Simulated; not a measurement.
# Single-point calculation of Co4O4F (part 1 of 2)

The run: single-point calculation of Co4O4F (slab, 9 atoms in the cell). Method and program: DFT, PBEsol, plane waves, PAW, spin-polarised.

The structure derives from an entry of the Crystallography Open Database. Figures and captions count atoms from 1; the log counts them from 0 in places.

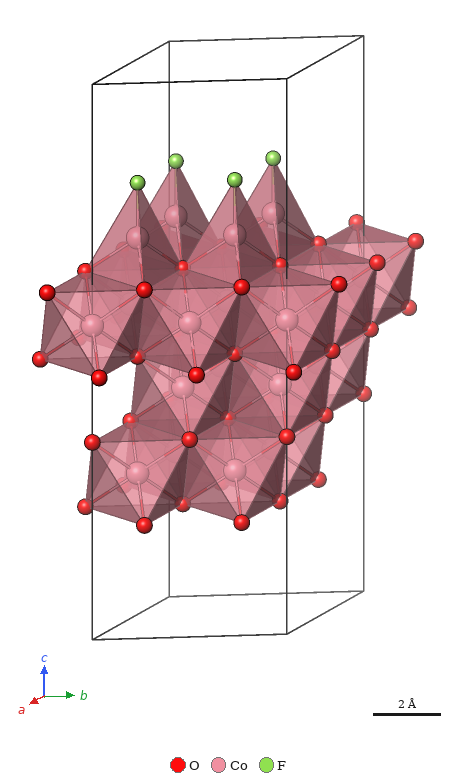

The structure (polyhedral view of the 2 × 2 repeat of the cell, with the vacuum cut short, seen slightly off an axis; polyhedra are completed across the faces of the cell). An atom can appear more than once, as a periodic image.

Input file
```yaml
crystal:
  lattice:
    - [2.9464519542, 0.0, 0.0]
    - [-1.4732259771, 2.5517022434, 0.0]
    - [0.0, 0.0, 27.4201878126]
  atoms:
    - { symbol: O, position: [0.3333333333, 0.6666666667, 0.3099905828], spin: 0.11 }
    - { symbol: Co, position: [0.6666666667, 0.3333333333, 0.3538591361], spin: 0.15 }
    - { symbol: O, position: [0.0, 0.0, 0.3977276896], spin: 0.13 }
    - { symbol: Co, position: [0.3333333333, 0.6666666667, 0.441596243], spin: 2.59 }
    - { symbol: O, position: [0.6666666667, 0.3333333333, 0.4856750295], spin: 0.35 }
    - { symbol: Co, position: [0.0, 0.0, 0.5296887047], spin: 2.62 }
    - { symbol: O, position: [0.3333333333, 0.6666666667, 0.5758977746], spin: 0.36 }
    - { symbol: Co, position: [0.6666666667, 0.3333333333, 0.6195882654], spin: 2.35 }
    - { symbol: F, position: [0.6666666667, 0.3333333333, 0.6818057218], spin: 1.0 }
basis:
  ecutwfc: 420
kpoints:
  mp_grid: { grid: [12, 12, 1] }
hamiltonian:
  xc: pbesol
scf:
  occupations: { method: gaussian, width: 0.1 }
  initial_density: { chi_scale: 0.1 }
output:
  forces: true
  eigenvalues: true
magnetization:
  spin_polarized: true
efield:
  axis: 3
  dipole_correction: true
  ramp_width: 0.04
```

Run on 2 threads of Arm Neoverse V1, 24 GiB of memory available, shared host.

Launch command:
```bash
dft run input.yaml --threads 2 --pin off --max-ram 5120MiB --backend cpu --events-out ev --progress --plain --runs-dir out
```

Log
```
Engine: dft, aarch64-unknown-linux-gnu
Pseudopotentials: kind: paw
Pseudopotential: O, paw, valence charge 6, recommended cutoff 420 eV (normal), O.paw
Pseudopotential: Co, paw, valence charge 17, recommended cutoff 420 eV (normal), Co.paw
Pseudopotential: F, paw, valence charge 7, recommended cutoff 420 eV (normal), F.paw
Functional definition: PBEsol
  exchange = pbesol_x
  correlation = pbesol_c
Crystal: 9 atoms, lattice volume = 206.158 Å³
Basis set: ecut = 420 eV, 3943 PW (Γ), exchange–correlation on 40×40×384 points (8 copies of the dense FFT grid, shifted against one another)
Bands: 66, of which v1, the nominal top of the filled ones, is band 50 counted from 1 (49 counted from 0)
Symmetry: 6 space group operations
k-points: 19 of 144 (time reversal used)
Non-local potential: O, projectors of the file, l = 0: 2, l = 1: 2, l = 2: 1
Non-local potential: Co, projectors of the file, l = 0: 3, l = 1: 2, l = 2: 3, l = 3: 1
Non-local potential: F, projectors of the file, l = 0: 2, l = 1: 2, l = 2: 1
PAW form: soft (Blöchl's): semilocal exchange-correlation on the pseudo side does not see the compensation charge
PAW frozen core: O, regenerated for the run's functional, and the local potential with it (the file was generated under x = pbe(κ = 0.804, μ = 0.2195149727645171), c = pbe(β = 0.06672455060314922))
PAW frozen core: Co, regenerated for the run's functional, and the local potential with it (the file was generated under x = pbe(κ = 0.804, μ = 0.2195149727645171), c = pbe(β = 0.06672455060314922))
PAW frozen core: F, regenerated for the run's functional, and the local potential with it (the file was generated under x = pbe(κ = 0.804, μ = 0.2195149727645171), c = pbe(β = 0.06672455060314922))
PAW one-centre angular grid: O, 110 points (default); XC on 64 Gauss nodes
PAW one-centre angular grid: Co, 590 points (default); XC on 64 Gauss nodes
PAW one-centre angular grid: F, 110 points (default); XC on 64 Gauss nodes
Initial density: superposition of atomic densities (chi_scale 0.1, normalization cell, long waves kept whole (reshape's long-wave potential 11.77 eV rms))
Starting moments: Σ|m| = 9.66 μB on 9 of 9 sites
Initial wavefunctions: pseudopotential atomic-orbital guess
Functional: x = pbesol(κ = 0.804, μ = 0.12345679012345678), c = pbesol(β = 0.046)
SCF iter   1: F=—  HF=-23539.207047 eV  |F-HF|=—  |Δ(HF+E_count)|=         —  Δρ=3.68e-1 (↑3.68e-1 ↓3.68e-1)  dr2=1.07e4  dr2_m=2.52e1  M=2.398 μB ∫|m|=2.416 μB  β_m=0.40  ethr=3.10e-3  p=-1.881 e·Å  D=-1.65e0 V/Å  ΔV_dip=45.28 eV  dr2_dipole=4.69e3  V_vac-E_F(+/−)=45.36/0.09 eV  ⟨swp⟩=29.2  Hψ=29671  notcnv=0  defer=56
Mixer restart at iter 1: flushing history
efield: sawtooth ramp at fractional position 0.9759 (placed from the atoms, in the widest stretch of the axis that holds none; the zero of the levels goes with the place), width 0.0400; the density the first Hamiltonian is built on has a dipole p = -1.881 e·Å; the dipole correction subtracts the counter field D = -1.65e0 V/Å, which shifts the + side's vacuum level by +45.28 eV against the − side's; the planar-averaged density in the ramp window peaks in size at 2.7e-5 e/Å³
preconditioner: auto → LDOS  [metal: Δε(μ)=0.017 eV  Ē_g=13.526 eV  σ=0.100 eV  W_gap=0.10  n_scr=20 (ndim 8)  ℏωp=20.9 eV  f_vac=0.553  D(μ)=4.14/eV (n_scr^D=16)]
spin=Collinear: LDOS preconditioning applied to the charge; magnetization (m = ρ↑ − ρ↓) channel mixes plain (no charge-response kernel on spin).
SCF iter   2: F=—  HF=-26514.909977 eV  |F-HF|=—  |Δ(HF+E_count)|=    2.98e3  Δρ=8.75e-1 (↑7.48e-1 ↓8.75e-1)  dr2=1.94e5  dr2_m=2.46e1  M=7.767 μB ∫|m|=7.801 μB  β_m=0.08  ethr=3.10e-3  p=4.153 e·Å  D=3.65e0 V/Å  ΔV_dip=-99.96 eV  dr2_dipole=1.98e5  V_vac-E_F(+/−)=-35.16/64.69 eV  ⟨swp⟩=41.8  Hψ=90121  notcnv=0  defer=405  recentre
density mixer auto → msr1: a metal under ldos (density of states about μ 3.33 of a free-electron gas's, 20 screened modes)
SCF iter   3: F=—  HF=-23462.205214 eV  |F-HF|=—  |Δ(HF+E_count)|=    3.05e3  Δρ=2.72e-1 (↑2.51e-1 ↓2.72e-1)  dr2=4.09e3  dr2_m=1.75e1  M=5.175 μB ∫|m|=5.468 μB  β_m=0.04  ethr=3.10e-3  p=-1.412 e·Å  D=-1.24e0 V/Å  ΔV_dip=33.99 eV  dr2_dipole=1.85e3  V_vac-E_F(+/−)=37.30/3.29 eV  ⟨swp⟩=28.5  Hψ=68827  notcnv=0  defer=339
SCF iter   4: F=—  HF=-23429.559939 eV  |F-HF|=—  |Δ(HF+E_count)|=    3.26e1  Δρ=2.26e-1 (↑2.02e-1 ↓2.26e-1)  dr2=2.79e3  dr2_m=1.47e1  M=5.454 μB ∫|m|=5.559 μB  β_m=0.03  ethr=3.10e-3  p=-1.979 e·Å  D=-1.74e0 V/Å  ΔV_dip=47.63 eV  dr2_dipole=1.35e3  V_vac-E_F(+/−)=51.73/4.29 eV  ⟨swp⟩=7.6  Hψ=7361  notcnv=0  defer=326
SCF iter   5: F=—  HF=-23424.179666 eV  |F-HF|=—  |Δ(HF+E_count)|=    5.38e0  Δρ=1.86e-1 (↑7.68e-2 ↓1.86e-1)  dr2=3.04e2  dr2_m=1.05e1  M=6.472 μB ∫|m|=9.127 μB  β_m=0.09  ethr=3.10e-3  p=-1.970 e·Å  D=-1.73e0 V/Å  ΔV_dip=47.42 eV  dr2_dipole=1.49e2  V_vac-E_F(+/−)=54.56/7.48 eV  ⟨swp⟩=17.4  Hψ=20761  notcnv=0  defer=419
SCF iter   6: F=—  HF=-23421.228358 eV  |F-HF|=—  |Δ(HF+E_count)|=    2.95e0  Δρ=8.98e-2 (↑8.22e-2 ↓8.98e-2)  dr2=9.12e1  dr2_m=2.00e0  M=8.008 μB ∫|m|=8.548 μB  β_m=0.13  ethr=3.10e-3  p=-2.823 e·Å  D=-2.48e0 V/Å  ΔV_dip=67.94 eV  dr2_dipole=5.17e1  V_vac-E_F(+/−)=75.08/7.80 eV  ⟨swp⟩=12.6  Hψ=15739  notcnv=0  defer=359
SCF iter   7: F=—  HF=-23421.591700 eV  |F-HF|=—  |Δ(HF+E_count)|=   3.63e-1  Δρ=6.22e-2 (↑6.22e-2 ↓5.99e-2)  dr2=5.21e1  dr2_m=9.87e-1  M=8.478 μB ∫|m|=8.488 μB  β_m=0.28  ethr=3.10e-3  p=-3.083 e·Å  D=-2.71e0 V/Å  ΔV_dip=74.19 eV  dr2_dipole=3.01e1  V_vac-E_F(+/−)=81.28/7.88 eV  ⟨swp⟩=7.8  Hψ=8333  notcnv=1  defer=350
SCF iter   8: F=—  HF=-23417.088507 eV  |F-HF|=—  |Δ(HF+E_count)|=    4.50e0  Δρ=3.18e-2 (↑3.18e-2 ↓2.95e-2)  dr2=1.70e1  dr2_m=1.01e0  M=9.024 μB ∫|m|=9.054 μB  β_m=0.40  ethr=3.10e-3  p=-2.388 e·Å  D=-2.10e0 V/Å  ΔV_dip=57.47 eV  dr2_dipole=1.49e1  V_vac-E_F(+/−)=64.57/7.73 eV  ⟨swp⟩=8.5  Hψ=10935  notcnv=0  defer=324
SCF iter   9: F=—  HF=-23413.346314 eV  |F-HF|=—  |Δ(HF+E_count)|=    3.74e0  Δρ=1.90e-2 (↑1.90e-2 ↓1.70e-2)  dr2=6.04e0  dr2_m=4.36e-1  M=9.000 μB ∫|m|=9.070 μB  β_m=0.37  ethr=3.10e-3  p=-1.780 e·Å  D=-1.56e0 V/Å  ΔV_dip=42.85 eV  dr2_dipole=6.78e0  V_vac-E_F(+/−)=50.12/7.74 eV  ⟨swp⟩=7.3  Hψ=7079  notcnv=0  defer=321
SCF iter  10: F=—  HF=-23408.724332 eV  |F-HF|=—  |Δ(HF+E_count)|=    4.62e0  Δρ=3.09e-2 (↑3.09e-2 ↓2.23e-2)  dr2=4.22e0  dr2_m=7.89e-1  M=9.001 μB ∫|m|=9.110 μB  β_m=0.47  ethr=3.10e-3  p=-0.909 e·Å  D=-7.98e-1 V/Å  ΔV_dip=21.88 eV  dr2_dipole=3.58e0  V_vac-E_F(+/−)=29.53/7.88 eV  ⟨swp⟩=6.1  Hψ=6102  notcnv=0  defer=288
SCF iter  11: F=—  HF=-23407.413619 eV  |F-HF|=—  |Δ(HF+E_count)|=    1.31e0  Δρ=1.61e-2 (↑1.61e-2 ↓1.11e-2)  dr2=6.95e-1  dr2_m=2.52e-1  M=9.000 μB ∫|m|=9.134 μB  β_m=0.73  ethr=3.10e-3  p=-0.327 e·Å  D=-2.87e-1 V/Å  ΔV_dip=7.88 eV  dr2_dipole=4.60e-1  V_vac-E_F(+/−)=15.68/7.87 eV  ⟨swp⟩=4.2  Hψ=4265  notcnv=0  defer=279
SCF iter  12: F=—  HF=-23407.724784 eV  |F-HF|=—  |Δ(HF+E_count)|=   3.11e-1  Δρ=6.86e-3 (↑4.26e-3 ↓6.86e-3)  dr2=6.01e-2  dr2_m=4.47e-2  M=9.000 μB ∫|m|=9.119 μB  β_m=0.76  ethr=7.02e-4  p=-0.038 e·Å  D=-3.31e-2 V/Å  ΔV_dip=0.91 eV  dr2_dipole=7.85e-3  V_vac-E_F(+/−)=9.02/8.12 eV  ⟨swp⟩=6.5  Hψ=5043  notcnv=0  defer=285
SCF iter  13: F=—  HF=-23407.731247 eV  |F-HF|=—  |Δ(HF+E_count)|=   6.46e-3  Δρ=1.97e-3 (↑1.97e-3 ↓1.94e-3)  dr2=2.29e-2  dr2_m=2.57e-3  M=9.000 μB ∫|m|=9.119 μB  β_m=0.71  ethr=6.07e-5  p=-0.024 e·Å  D=-2.10e-2 V/Å  ΔV_dip=0.58 eV  dr2_dipole=2.75e-3  V_vac-E_F(+/−)=8.41/7.84 eV  ⟨swp⟩=2.7  Hψ=5223  notcnv=0  defer=288
SCF iter  14: F=—  HF=-23407.728497 eV  |F-HF|=—  |Δ(HF+E_count)|=   2.75e-3  Δρ=1.07e-3 (↑5.90e-4 ↓1.07e-3)  dr2=3.98e-3  dr2_m=9.93e-4  M=9.000 μB ∫|m|=9.117 μB  β_m=0.78  ethr=2.31e-5  p=-0.024 e·Å  D=-2.09e-2 V/Å  ΔV_dip=0.57 eV  dr2_dipole=1.81e-3  V_vac-E_F(+/−)=8.48/7.91 eV  ⟨swp⟩=3.1  Hψ=4940  notcnv=0  defer=284
SCF iter  15: F=—  HF=-23407.728676 eV  |F-HF|=—  |Δ(HF+E_count)|=   1.79e-4  Δρ=4.49e-4 (↑3.18e-4 ↓4.49e-4)  dr2=4.87e-4  dr2_m=9.91e-5  M=9.000 μB ∫|m|=9.117 μB  β_m=0.77  ethr=4.02e-6  p=-0.027 e·Å  D=-2.38e-2 V/Å  ΔV_dip=0.65 eV  dr2_dipole=2.95e-5  V_vac-E_F(+/−)=8.53/7.87 eV  ⟨swp⟩=2.7  Hψ=3938  notcnv=0  defer=286
SCF iter  16: F=—  HF=-23407.728643 eV  |F-HF|=—  |Δ(HF+E_count)|=   3.39e-5  Δρ=2.19e-4 (↑1.29e-4 ↓2.19e-4)  dr2=1.13e-4  dr2_m=2.09e-5  M=9.000 μB ∫|m|=9.117 μB  β_m=0.76  ethr=4.92e-7  p=-0.028 e·Å  D=-2.42e-2 V/Å  ΔV_dip=0.66 eV  dr2_dipole=6.15e-6  V_vac-E_F(+/−)=8.55/7.89 eV  ⟨swp⟩=2.6  Hψ=4471  notcnv=0  defer=283
SCF iter  17: F=—  HF=-23407.728634 eV  |F-HF|=—  |Δ(HF+E_count)|=   8.26e-6  Δρ=7.00e-5 (↑7.00e-5 ↓4.62e-5)  dr2=1.15e-5  dr2_m=2.06e-6  M=9.000 μB ∫|m|=9.117 μB  β_m=0.69  ethr=1.15e-7  p=-0.028 e·Å  D=-2.46e-2 V/Å  ΔV_dip=0.67 eV  dr2_dipole=2.91e-7  V_vac-E_F(+/−)=8.55/7.88 eV  ⟨swp⟩=2.7  Hψ=4613  notcnv=0  defer=281
SCF iter  18: F=—  HF=-23407.728633 eV  |F-HF|=—  |Δ(HF+E_count)|=   1.51e-6  Δρ=3.09e-5 (↑1.06e-5 ↓3.09e-5)  dr2=1.24e-6  dr2_m=5.53e-7  M=9.000 μB ∫|m|=9.117 μB  β_m=0.71  ethr=1.16e-8  p=-0.028 e·Å  D=-2.44e-2 V/Å  ΔV_dip=0.67 eV  dr2_dipole=3.28e-9  V_vac-E_F(+/−)=8.55/7.88 eV  ⟨swp⟩=2.9  Hψ=5076  notcnv=0  defer=280
SCF iter  19: F=—  HF=-23407.728634 eV  |F-HF|=—  |Δ(HF+E_count)|=   1.13e-6  Δρ=1.37e-5 (↑4.78e-6 ↓1.37e-5)  dr2=1.12e-7  dr2_m=1.02e-7  M=9.000 μB ∫|m|=9.118 μB  β_m=0.86  ethr=1.25e-9  p=-0.028 e·Å  D=-2.44e-2 V/Å  ΔV_dip=0.67 eV  dr2_dipole=5.80e-11  V_vac-E_F(+/−)=8.55/7.88 eV  ⟨swp⟩=2.3  Hψ=4455  notcnv=0  defer=280
SCF iter  20: F=—  HF=-23407.728634 eV  |F-HF|=—  |Δ(HF+E_count)|=   1.98e-7  Δρ=9.28e-6 (↑3.63e-6 ↓9.28e-6)  dr2=1.00e-7  dr2_m=3.64e-8  M=9.000 μB ∫|m|=9.118 μB  β_m=0.93  ethr=1.13e-10  p=-0.028 e·Å  D=-2.45e-2 V/Å  ΔV_dip=0.67 eV  dr2_dipole=1.93e-10  V_vac-E_F(+/−)=8.55/7.88 eV  ⟨swp⟩=3.0  Hψ=5295  notcnv=0  defer=280
SCF iter  21: F=—  HF=-23407.728634 eV  |F-HF|=—  |Δ(HF+E_count)|=   1.09e-7  Δρ=5.23e-6 (↑2.71e-6 ↓5.23e-6)  dr2=5.85e-8  dr2_m=7.39e-9  M=9.000 μB ∫|m|=9.118 μB  β_m=0.87  ethr=1.01e-10  p=-0.028 e·Å  D=-2.45e-2 V/Å  ΔV_dip=0.67 eV  dr2_dipole=1.47e-9  V_vac-E_F(+/−)=8.55/7.88 eV  ⟨swp⟩=2.4  Hψ=4541  notcnv=0  defer=280
SCF iter  22: F=—  HF=-23407.728634 eV  |F-HF|=—  |Δ(HF+E_count)|=   1.76e-8  Δρ=1.90e-6 (↑1.31e-6 ↓1.90e-6)  dr2=1.14e-8  dr2_m=7.26e-10  M=9.000 μB ∫|m|=9.118 μB  β_m=0.77  ethr=5.91e-11  p=-0.028 e·Å  D=-2.45e-2 V/Å  ΔV_dip=0.67 eV  dr2_dipole=5.86e-10  V_vac-E_F(+/−)=8.55/7.88 eV  ⟨swp⟩=2.6  Hψ=5002  notcnv=0  defer=280
SCF iter  23: F=-23407.728634 eV  HF=-23407.728634 eV  |F-HF|=8.08e-8  |Δ(HF+E_count)|=   2.24e-8  Δρ=5.36e-6 (↑3.93e-7 ↓5.36e-6)  dr2=8.72e-8  dr2_m=1.23e-8  M=9.000 μB ∫|m|=9.118 μB  ethr=1.15e-11  p=-0.028 e·Å  D=-2.45e-2 V/Å  ΔV_dip=0.67 eV  dr2_dipole=2.56e-9  V_vac-E_F(+/−)=8.55/7.88 eV  ⟨swp⟩=23.9  Hψ=20325  notcnv=0
SCF 1 converged in 23 iterations: F = -23407.728634 eV  dr2 = 8.72e-8
  greatest PAW one-centre occupation: 1.004 electrons in one spin orbital (limit 2), on the Co atom at site 5 (counted from 0), in its partial waves of l = 1
```

Timing: the run behind this (9 atoms in its input) took 3.1 min of wall time on 2 threads of Arm Neoverse V1. The machine was shared, and the program was a development build.
